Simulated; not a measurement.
# AlN: what the settings do to the optical spectrum

Settings are changed, step by step, from a base run on AlN.

Program: an electronic-structure code. Level of theory: DFT, PBE, plane-wave PAW, default files, scalar-relativistic, independent-particle optical response without local fields. Results are calculated unless marked as measured.

### Step 1. Set-up

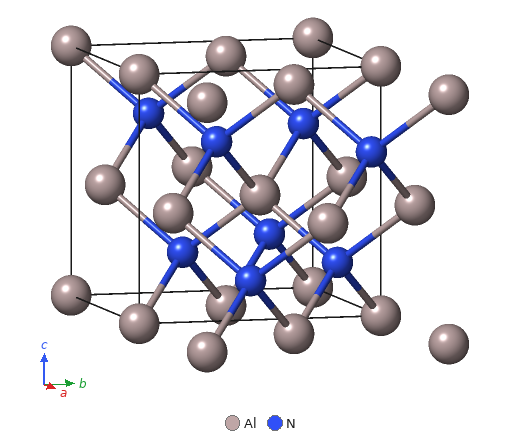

The cell as given, slightly off an axis (aluminium light grey, nitrogen blue). 2×1×1 cells are drawn. This picture shows the conventional cell, with its axes. Bonds to atoms that aren't drawn are left out. Some periodic images of atoms are drawn too.

### Step 2. Spectrum

The spectrum is a sum over vertical transitions between filled and empty bands at the fixed density, so many empty bands are needed.

input.yaml reads:

```yaml
crystal:
  lattice:
    - [0.0, 2.1839935596, 2.1839935596]
    - [2.1839935596, 0.0, 2.1839935596]
    - [2.1839935596, 2.1839935596, 0.0]
  atoms:
    - { symbol: Al, position: [0.0, 0.0, 0.0] }
    - { symbol: "N", position: [0.25, 0.25, 0.25] }
kpoints:
  mp_grid: { grid: [9, 9, 9] }
scf:
  occupations: { method: fixed }
hamiltonian:
  xc: pbe
  pseudopotentials: { kind: paw }
output:
  optics:
    e_range: [0, 14]
    de: 0.05
    sigma: 0.1
    nscf_kmesh: { grid: [10, 10, 10] }
    bands: { spectra_wanted_up_to: 14 }
```

Started as:

```sh
$ dft run input.yaml --threads 4 --pin off --max-ram 8192MiB --backend cpu --events-out ev --progress --plain --runs-dir out
```

Numbers of over 12 decimals in the logs are rounded to 6 here.

The log of the run:

```text
[...]
Crystal: 2 atoms, lattice volume = 20.835 Å³
Basis set: ecut = 420 eV, 411 PW (Γ)
Bands: 8, of which v1, the nominal top of the filled ones, is band 4 counted from 1 (3 counted from 0)
[...]
Space group: F-43m (ITA 216), of the structure as read, at distance tolerance 2.8e-5 Å
k-points: 35 of 729 (time reversal used)
[...]
preconditioner: auto → none  [insulator: Δε(μ)=3.511 eV  Ē_g=15.405 eV  n_scr=0 (ndim 8)  ℏωp=23.0 eV  f_vac=0.000  ε∞_Penn≈3.2]
[...]
SCF 1 converged in 6 iterations: F = -924.203489 eV  dr2 = 4.40e-12
[...]
SCF converged after 6 iterations
Free energy (F): -924.203489 eV
[...]
Fermi energy:    6.970758 eV
[...]
(head of the table of spectra)
# eps_inf(xx yy zz) = 4.726836 4.726836 4.726836
# eps_inf_bands = all
# eps_inf_summed_bands(xx yy zz) = 4.670342 4.670342 4.670342
# eps_inf_completed(xx yy zz) = 4.726836 4.726836 4.726836
# k_sum = mesh_cells
# eps2_relative_error = 0.0009
# eps_inf_relative_error = 0.0050
# f_sum_n_eff(xx yy zz) = 5.886947 5.886947 5.886947 of n_electrons = 8.000000
# f_sum_n_eff_momentum_only(xx yy zz) = 6.362253 6.362253 6.362253
# n_bands = 13
# n_bands_set_by = photon_energy
# valid_up_to_ev = 18.756182
# evaluated_top_ev = 40.850000
# all_electron_strengths = true
# band_completion = completed
# lanczos_steps = 5
# wanted_up_to_ev = 14.000000
# change_inside_cells = 0.0001 (estimated)
```

Run time: 2.1 s. Hardware: 4 threads of Intel Xeon Platinum 8488C (Sapphire Rapids), shared host; peak memory 0.46 GiB; 6.2 s of CPU time.

Numbers from this step:

```
electronic dielectric constant ε∞, mean over x, y and z (by symmetry where fewer were run) : 4.727
absorption onset, first axis (α over 10⁴ cm⁻¹, or the direct gap if that lies higher)      : 4.186 eV
main peak of Im epsilon, first axis                                                        : 8.000 eV
least direct gap on the mesh                                                               : 4.186 eV
bands summed                                                                               : 13
spectra valid up to                                                                        : 18.76 eV
program's estimate of the k-sum error in Im epsilon                                        : 0.09 %
electrons in the f-sum                                                                     : 5.887
```

The Im ε, any direction has structure finer than the step of the table below, so its rows give means over 0.5 eV, whole bins alone (the curve runs from 0 to 14 eV). Peaks (eV: height): 8.00: 8.89, 9.85: 5.22, 11.25: 7.26, 12.75: 6.47.

The Im ε, any direction by photon energy; means over each step:

```tsv
photon energy (eV)	Im ε, any direction
3.5	0
4.0	0.0365
4.5	0.580
5.0	1.19
5.5	2.90
6.0	4.13
6.5	5.43
7.0	7.36
7.5	7.65
8.0	8.19
8.5	4.34
9.0	2.87
9.5	4.65
10.0	4.70
10.5	4.33
11.0	5.86
11.5	5.90
12.0	5.70
12.5	5.97
13.0	5.19
13.5	3.35
```

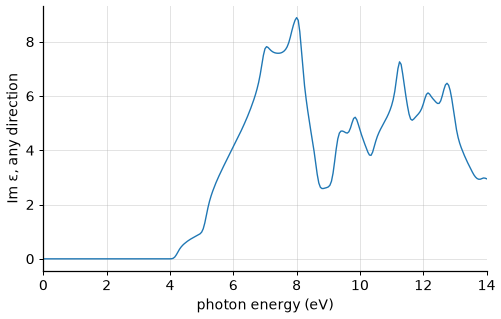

Im ε, any direction against photon energy.

### Step 3. Scissors of 0.4 eV

A scissors shift moves all empty bands up rigidly, as a cheap stand-in for the quasiparticle correction.

input.yaml: that of step 2 with these lines changed.

```diff
@@ -20,2 +20,3 @@
     sigma: 0.1
+    scissors: 0.4
     nscf_kmesh: { grid: [10, 10, 10] }
```

The log of the run:

```text
[...]
Crystal: 2 atoms, lattice volume = 20.835 Å³
Basis set: ecut = 420 eV, 411 PW (Γ)
Bands: 8, of which v1, the nominal top of the filled ones, is band 4 counted from 1 (3 counted from 0)
[...]
k-points: 35 of 729 (time reversal used)
[...]
SCF 1 converged in 6 iterations: F = -924.203489 eV  dr2 = 4.40e-12
[...]
SCF converged after 6 iterations
Free energy (F): -924.203489 eV
[...]
Fermi energy:    6.970758 eV
[...]
(head of the table of spectra)
# eps_inf(xx yy zz) = 4.561807 4.561807 4.561807
# eps_inf_bands = all
# eps_inf_summed_bands(xx yy zz) = 4.492303 4.492303 4.492303
# eps_inf_completed(xx yy zz) = 4.561807 4.561807 4.561807
# k_sum = mesh_cells
# eps2_relative_error = 0.0009
# eps_inf_relative_error = 0.0045
# f_sum_n_eff(xx yy zz) = 5.711512 5.711512 5.711512 of n_electrons = 8.000000
# f_sum_n_eff_momentum_only(xx yy zz) = 6.226670 6.226670 6.226670
# n_bands = 12
# n_bands_set_by = photon_energy
# valid_up_to_ev = 19.156182
# evaluated_top_ev = 40.100000
# all_electron_strengths = true
# band_completion = completed
# lanczos_steps = 6
# wanted_up_to_ev = 14.000000
# change_inside_cells = 0.0001 (estimated)
```

It took 1.7 s on 4 threads; peak memory 0.47 GiB; 5.5 s of CPU time.

This step gave:

| Item | Value |
| --- | --- |
| electronic dielectric constant ε∞, mean over x, y and z (by symmetry where fewer were run) | 4.562 |
| absorption onset, first axis (α over 10⁴ cm⁻¹, or the direct gap if that lies higher) | 4.586 eV |
| main peak of Im epsilon, first axis | 8.400 eV |
| least direct gap on the mesh | 4.586 eV |
| bands summed | 12 |
| spectra valid up to | 19.16 eV |
| electrons in the f-sum | 5.712 |

The Im ε has structure finer than the step of the table below, so its rows give means over 0.5 eV, whole bins alone (the curve runs from 0 to 14 eV). Peaks (eV: height): base run 8.00: 8.89, 9.85: 5.22, 11.25: 7.26, 12.75: 6.47; scissors of 0.4 eV 8.40: 8.89, 10.25: 5.22, 11.65: 7.26, 13.15: 6.47.

The runs together. Im ε against photon energy; means over each step:

```tsv
photon energy (eV)	base run	scissors of 0.4 eV
3.5	0	0
4.0	0.0365	0
4.5	0.580	0.106
5.0	1.19	0.675
5.5	2.90	1.49
6.0	4.13	3.17
6.5	5.43	4.37
7.0	7.36	5.76
7.5	7.65	7.58
8.0	8.19	7.77
8.5	4.34	7.73
9.0	2.87	3.68
9.5	4.65	3.23
10.0	4.70	4.80
10.5	4.33	4.44
11.0	5.86	4.58
11.5	5.90	6.25
12.0	5.70	5.54
12.5	5.97	5.83
13.0	5.19	6.06
13.5	3.35	4.68
```

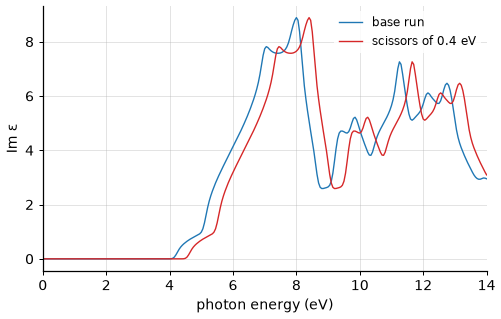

Im ε, plotted against photon energy.

ε∞ goes from 4.73 to 4.56, the least direct gap goes from 4.19 to 4.59 eV, the onset goes from 4.19 to 4.59 eV and the main peak goes from 8.00 to 8.40 eV, at about the same cost.

### Step 4. Scissors of 0.8 eV

The gap is opened by hand; the transitions move up and the static response falls.

input.yaml: that of step 3 with these lines changed.

```diff
@@ -20,3 +20,3 @@
     sigma: 0.1
-    scissors: 0.4
+    scissors: 0.8
     nscf_kmesh: { grid: [10, 10, 10] }
```

The log of the run:

```text
[...]
Crystal: 2 atoms, lattice volume = 20.835 Å³
Basis set: ecut = 420 eV, 411 PW (Γ)
Bands: 8, of which v1, the nominal top of the filled ones, is band 4 counted from 1 (3 counted from 0)
[...]
k-points: 35 of 729 (time reversal used)
[...]
SCF 1 converged in 6 iterations: F = -924.203489 eV  dr2 = 4.40e-12
[...]
SCF converged after 6 iterations
Free energy (F): -924.203489 eV
[...]
Fermi energy:    6.970758 eV
[...]
(head of the table of spectra)
# eps_inf(xx yy zz) = 4.412616 4.412616 4.412616
# eps_inf_bands = all
# eps_inf_summed_bands(xx yy zz) = 4.343841 4.343841 4.343841
# eps_inf_completed(xx yy zz) = 4.412616 4.412616 4.412616
# k_sum = mesh_cells
# eps2_relative_error = 0.0009
# eps_inf_relative_error = 0.0046
# f_sum_n_eff(xx yy zz) = 5.711512 5.711512 5.711512 of n_electrons = 8.000000
# f_sum_n_eff_momentum_only(xx yy zz) = 6.226670 6.226670 6.226670
# n_bands = 12
# n_bands_set_by = photon_energy
# valid_up_to_ev = 19.556182
# evaluated_top_ev = 40.500000
# all_electron_strengths = true
# band_completion = completed
# lanczos_steps = 6
# wanted_up_to_ev = 14.000000
# change_inside_cells = 0.0001 (estimated)
```

Elapsed: 1.8 s, on 4 threads; peak memory 0.47 GiB; 5.5 s of CPU time.

Read-outs, printed or worked out from the files:

| Quantity | Value |
| --- | --- |
| electronic dielectric constant ε∞, mean over x, y and z (by symmetry where fewer were run) | 4.413 |
| absorption onset, first axis (α over 10⁴ cm⁻¹, or the direct gap if that lies higher) | 4.986 eV |
| main peak of Im epsilon, first axis | 8.800 eV |
| least direct gap on the mesh | 4.986 eV |
| spectra valid up to | 19.56 eV |

The Im ε has structure finer than the step of the table below, so its rows give means over 0.5 eV, whole bins alone (the curve runs from 0 to 14 eV). Peaks (eV: height): base run 8.00: 8.89, 9.85: 5.22, 11.25: 7.26, 12.75: 6.47; scissors of 0.8 eV 8.80: 8.89, 10.65: 5.22, 12.05: 7.26, 13.55: 6.47.

The runs together. Table of Im ε by photon energy; means over each step:

```tsv
photon energy (eV)	base run	scissors of 0.8 eV
3.5	0	0
4.0	0.0365	0
4.5	0.580	0
5.0	1.19	0.206
5.5	2.90	0.753
6.0	4.13	1.84
6.5	5.43	3.42
7.0	7.36	4.61
7.5	7.65	6.17
8.0	8.19	7.67
8.5	4.34	7.97
9.0	2.87	7.03
9.5	4.65	3.19
10.0	4.70	3.64
10.5	4.33	4.88
11.0	5.86	4.21
11.5	5.90	4.86
12.0	5.70	6.47
12.5	5.97	5.34
13.0	5.19	5.90
13.5	3.35	6.08
```

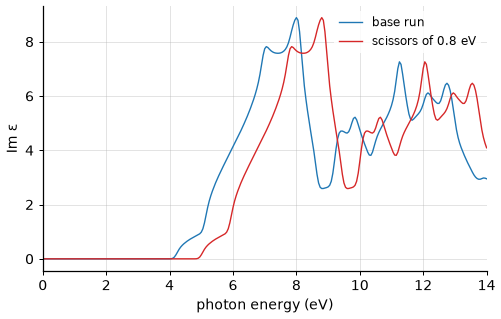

Im ε, plotted against photon energy.

ε∞ goes from 4.73 to 4.41, the least direct gap goes from 4.19 to 4.99 eV, the onset goes from 4.19 to 4.99 eV and the main peak goes from 8.00 to 8.80 eV, at about the same cost.

### Step 5. Scissors of 1.2 eV

input.yaml: that of step 4 with these lines changed.

```diff
@@ -20,3 +20,3 @@
     sigma: 0.1
-    scissors: 0.8
+    scissors: 1.2
     nscf_kmesh: { grid: [10, 10, 10] }
```

The log of the run:

```text
[...]
Crystal: 2 atoms, lattice volume = 20.835 Å³
Basis set: ecut = 420 eV, 411 PW (Γ)
Bands: 8, of which v1, the nominal top of the filled ones, is band 4 counted from 1 (3 counted from 0)
[...]
k-points: 35 of 729 (time reversal used)
[...]
SCF 1 converged in 6 iterations: F = -924.203489 eV  dr2 = 4.40e-12
[...]
SCF converged after 6 iterations
Free energy (F): -924.203489 eV
[...]
Fermi energy:    6.970758 eV
[...]
(head of the table of spectra)
# eps_inf(xx yy zz) = 4.276508 4.276508 4.276508
# eps_inf_bands = all
# eps_inf_summed_bands(xx yy zz) = 4.208444 4.208444 4.208444
# eps_inf_completed(xx yy zz) = 4.276508 4.276508 4.276508
# k_sum = mesh_cells
# eps2_relative_error = 0.0009
# eps_inf_relative_error = 0.0046
# f_sum_n_eff(xx yy zz) = 5.711512 5.711512 5.711512 of n_electrons = 8.000000
# f_sum_n_eff_momentum_only(xx yy zz) = 6.226670 6.226670 6.226670
# n_bands = 12
# n_bands_set_by = photon_energy
# valid_up_to_ev = 19.956182
# evaluated_top_ev = 40.900000
# all_electron_strengths = true
# band_completion = completed
# lanczos_steps = 6
# wanted_up_to_ev = 14.000000
# change_inside_cells = 0.0001 (estimated)
```

Run time: 1.6 s. Hardware: 4 threads; peak memory 0.46 GiB.

This step gave:

| Item | Value |
| --- | --- |
| electronic dielectric constant ε∞, mean over x, y and z (by symmetry where fewer were run) | 4.277 |
| absorption onset, first axis (α over 10⁴ cm⁻¹, or the direct gap if that lies higher) | 5.386 eV |
| main peak of Im epsilon, first axis | 9.200 eV |
| least direct gap on the mesh | 5.386 eV |
| spectra valid up to | 19.96 eV |

The Im ε has structure finer than the step of the table below, so its rows give means over 0.5 eV, whole bins alone (the curve runs from 0 to 14 eV). Peaks (eV: height): base run 8.00: 8.89, 9.85: 5.22, 11.25: 7.26, 12.75: 6.47; scissors of 1.2 eV 9.20: 8.89, 11.05: 5.22, 12.45: 7.26.

The runs together. Im ε against photon energy; means over each step:

```tsv
photon energy (eV)	base run	scissors of 1.2 eV
3.5	0	0
4.0	0.0365	0
4.5	0.580	0
5.0	1.19	2.8e-4
5.5	2.90	0.326
6.0	4.13	0.832
6.5	5.43	2.23
7.0	7.36	3.66
7.5	7.65	4.87
8.0	8.19	6.63
8.5	4.34	7.64
9.0	2.87	8.22
9.5	4.65	6.13
10.0	4.70	2.85
10.5	4.33	4.05
11.0	5.86	4.90
11.5	5.90	4.12
12.0	5.70	5.13
12.5	5.97	6.46
13.0	5.19	5.35
13.5	3.35	5.91
```

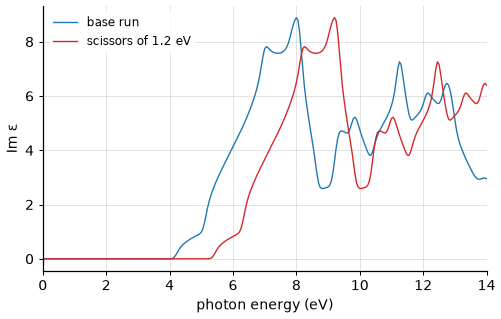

Im ε against photon energy.

ε∞ goes from 4.73 to 4.28, the least direct gap goes from 4.19 to 5.39 eV, the onset goes from 4.19 to 5.39 eV and the main peak goes from 8.00 to 9.20 eV, in 79 % of the base run's time.

### Step 6. Scissors of 1.6 eV

input.yaml: that of step 5 with these lines changed.

```diff
@@ -20,3 +20,3 @@
     sigma: 0.1
-    scissors: 1.2
+    scissors: 1.6
     nscf_kmesh: { grid: [10, 10, 10] }
```

The log of the run:

```text
[...]
Crystal: 2 atoms, lattice volume = 20.835 Å³
Basis set: ecut = 420 eV, 411 PW (Γ)
Bands: 8, of which v1, the nominal top of the filled ones, is band 4 counted from 1 (3 counted from 0)
[...]
k-points: 35 of 729 (time reversal used)
[...]
SCF 1 converged in 6 iterations: F = -924.203489 eV  dr2 = 4.40e-12
[...]
SCF converged after 6 iterations
Free energy (F): -924.203489 eV
[...]
Fermi energy:    6.970758 eV
[...]
(head of the table of spectra)
# eps_inf(xx yy zz) = 4.151729 4.151729 4.151729
# eps_inf_bands = all
# eps_inf_summed_bands(xx yy zz) = 4.084361 4.084361 4.084361
# eps_inf_completed(xx yy zz) = 4.151729 4.151729 4.151729
# k_sum = mesh_cells
# eps2_relative_error = 0.0009
# eps_inf_relative_error = 0.0046
# f_sum_n_eff(xx yy zz) = 5.711512 5.711512 5.711512 of n_electrons = 8.000000
# f_sum_n_eff_momentum_only(xx yy zz) = 6.226670 6.226670 6.226670
# n_bands = 12
# n_bands_set_by = photon_energy
# valid_up_to_ev = 20.356182
# evaluated_top_ev = 41.300000
# all_electron_strengths = true
# band_completion = completed
# lanczos_steps = 6
# wanted_up_to_ev = 14.000000
# change_inside_cells = 0.0001 (estimated)
```

The job ended after 1.6 s (4 threads; peak memory 0.45 GiB).

Numbers from this step:

* electronic dielectric constant ε∞, mean over x, y and z (by symmetry where fewer were run): 4.152
* absorption onset, first axis (α over 10⁴ cm⁻¹, or the direct gap if that lies higher): 5.786 eV
* main peak of Im epsilon, first axis: 9.600 eV
* least direct gap on the mesh: 5.786 eV
* spectra valid up to: 20.36 eV

The Im ε has structure finer than the step of the table below, so its rows give means over 1 eV, whole bins alone (the curve runs from 0 to 14 eV). Peaks (eV: height): base run 8.0: 8.89, 9.8: 5.22, 11.2: 7.26, 12.8: 6.47; scissors of 1.6 eV 9.6: 8.89, 11.4: 5.22, 12.8: 7.26.

The runs together. Table of Im ε by photon energy; means over each step:

```tsv
photon energy (eV)	base run	scissors of 1.6 eV
3	0	0
4	0.132	0
5	1.41	0
6	4.14	0.434
7	7.03	2.48
8	7.35	5.22
9	3.42	7.75
10	4.52	5.41
11	5.74	4.14
12	5.62	4.52
13	5.03	5.90
```

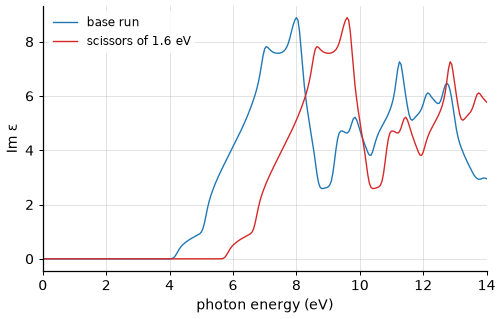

Im ε, plotted against photon energy.

ε∞ goes from 4.73 to 4.15, the least direct gap goes from 4.19 to 5.79 eV, the onset goes from 4.19 to 5.79 eV and the main peak goes from 8.00 to 9.60 eV, in 78 % of the base run's time.

### Step 7. Scissors of 2 eV

input.yaml: that of step 6 with these lines changed.

```diff
@@ -20,3 +20,3 @@
     sigma: 0.1
-    scissors: 1.6
+    scissors: 2.0
     nscf_kmesh: { grid: [10, 10, 10] }
```

The log of the run:

```text
[...]
Crystal: 2 atoms, lattice volume = 20.835 Å³
Basis set: ecut = 420 eV, 411 PW (Γ)
Bands: 8, of which v1, the nominal top of the filled ones, is band 4 counted from 1 (3 counted from 0)
[...]
k-points: 35 of 729 (time reversal used)
[...]
SCF 1 converged in 6 iterations: F = -924.203489 eV  dr2 = 4.40e-12
[...]
SCF converged after 6 iterations
Free energy (F): -924.203489 eV
[...]
Fermi energy:    6.970758 eV
[...]
(head of the table of spectra)
# eps_inf(xx yy zz) = 4.037333 4.037333 4.037333
# eps_inf_bands = all
# eps_inf_summed_bands(xx yy zz) = 3.949603 3.949603 3.949603
# eps_inf_completed(xx yy zz) = 4.037333 4.037333 4.037333
# k_sum = mesh_cells
# eps2_relative_error = 0.0011
# eps_inf_relative_error = 0.0045
# f_sum_n_eff(xx yy zz) = 5.473660 5.473660 5.473660 of n_electrons = 8.000000
# f_sum_n_eff_momentum_only(xx yy zz) = 6.047629 6.047629 6.047629
# n_bands = 11
# n_bands_set_by = photon_energy
# valid_up_to_ev = 19.175205
# evaluated_top_ev = 39.750000
# all_electron_strengths = true
# band_completion = completed
# lanczos_steps = 7
# wanted_up_to_ev = 14.000000
# change_inside_cells = 0.0003 (estimated)
```

Elapsed: 1.6 s, on 4 threads; peak memory 0.47 GiB.

Numbers from this step:

| Property | Result |
| --- | --- |
| electronic dielectric constant ε∞, mean over x, y and z (by symmetry where fewer were run) | 4.037 |
| absorption onset, first axis (α over 10⁴ cm⁻¹, or the direct gap if that lies higher) | 6.186 eV |
| main peak of Im epsilon, first axis | 10.000 eV |
| least direct gap on the mesh | 6.186 eV |
| bands summed | 11 |
| spectra valid up to | 19.18 eV |
| program's estimate of the k-sum error in Im epsilon | 0.11 % |
| electrons in the f-sum | 5.474 |

The Im ε has structure finer than the step of the table below, so its rows give means over 0.5 eV, whole bins alone (the curve runs from 0 to 14 eV). Peaks (eV: height): base run 8.00: 8.89, 9.85: 5.22, 11.25: 7.26, 12.75: 6.47; scissors of 2 eV 10.00: 8.89, 11.85: 5.22, 13.25: 7.26.

The runs together. Table of Im ε by photon energy; means over each step:

```tsv
photon energy (eV)	base run	scissors of 2 eV
3.5	0	0
4.0	0.0365	0
4.5	0.580	0
5.0	1.19	0
5.5	2.90	0
6.0	4.13	0.0365
6.5	5.43	0.579
7.0	7.36	1.19
7.5	7.65	2.90
8.0	8.19	4.13
8.5	4.34	5.43
9.0	2.87	7.36
9.5	4.65	7.65
10.0	4.70	8.19
10.5	4.33	4.34
11.0	5.86	2.87
11.5	5.90	4.65
12.0	5.70	4.70
12.5	5.97	4.33
13.0	5.19	5.86
13.5	3.35	5.90
```

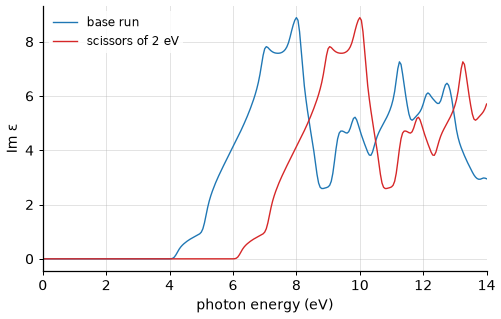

Im ε against photon energy.

ε∞ goes from 4.73 to 4.04, the least direct gap goes from 4.19 to 6.19 eV, the onset goes from 4.19 to 6.19 eV and the main peak goes from 8.00 to 10.00 eV, at about the same cost.

### Step 8. The ladder

Times are for 4 threads of Intel Xeon Platinum 8488C (Sapphire Rapids), shared host. The runs compared:

```tsv
no.	run	absorption onset, first axis (α over 10⁴ cm⁻¹, or the direct gap if that lies higher) (eV)	electronic dielectric constant ε∞, mean over x, y and z (by symmetry where fewer were run)	main peak of Im epsilon, first axis (eV)	time	memory (GiB)
1	spectrum	4.186	4.727	8.000	2.1 s	0.46
2	scissors of 0.4 eV	4.586	4.562	8.400	1.7 s	0.47
3	scissors of 0.8 eV	4.986	4.413	8.800	1.8 s	0.47
4	scissors of 1.2 eV	5.386	4.277	9.200	1.6 s	0.46
5	scissors of 1.6 eV	5.786	4.152	9.600	1.6 s	0.45
6	scissors of 2 eV	6.186	4.037	10.000	1.6 s	0.47
```

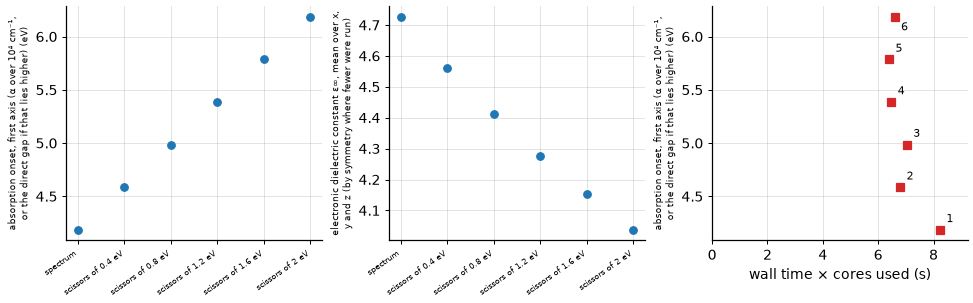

The series as plots; the last panel sets the first result against cost, with the runs numbered as in the table.

### Step 9. What came out

```yaml
electronic_dielectric_constant_eps_infinity_mean_over_x_y_and_z_by_symmetry_where_fewer_were_run_independent_particles: 4.73
absorption_onset_first_axis_alpha_over_1e4_cm_minus1_or_the_direct_gap_if_that_lies_higher: 4.19 eV
main_peak_of_im_epsilon_first_axis: 8.00 eV
```

What this shows: ε∞ moves most in “scissors of 2 eV” (-15 %), “scissors of 1.6 eV” (-12 %) and “scissors of 1.2 eV” (-10 %). Absorption passes 10⁴ cm⁻¹ from the direct gap on, 4.19 eV, in the ultraviolet, so the visible is passed. Across the runs of step 8 the absorption onset, first axis (α over 10⁴ cm⁻¹, or the direct gap if that lies higher) runs from 4.19 eV (spectrum) to 6.19 eV (scissors of 2 eV). Excitons and phonon-assisted transitions are missing, and so are local fields; PBE gaps are as a rule too small, which pulls the onset down and ε∞ up. In the base run ε includes the program's bounded estimate of what the bands above those summed add.

[Logs are printed without paths, hosts, clocks, repeated set-up lines and the standing remarks that a program may print on its own settings, such as how far it seeks lower states.]

[Hosts, paths, dates, database ids (printed as entryN), source tags and the programs' standing remarks are cut or masked in the printed files.]
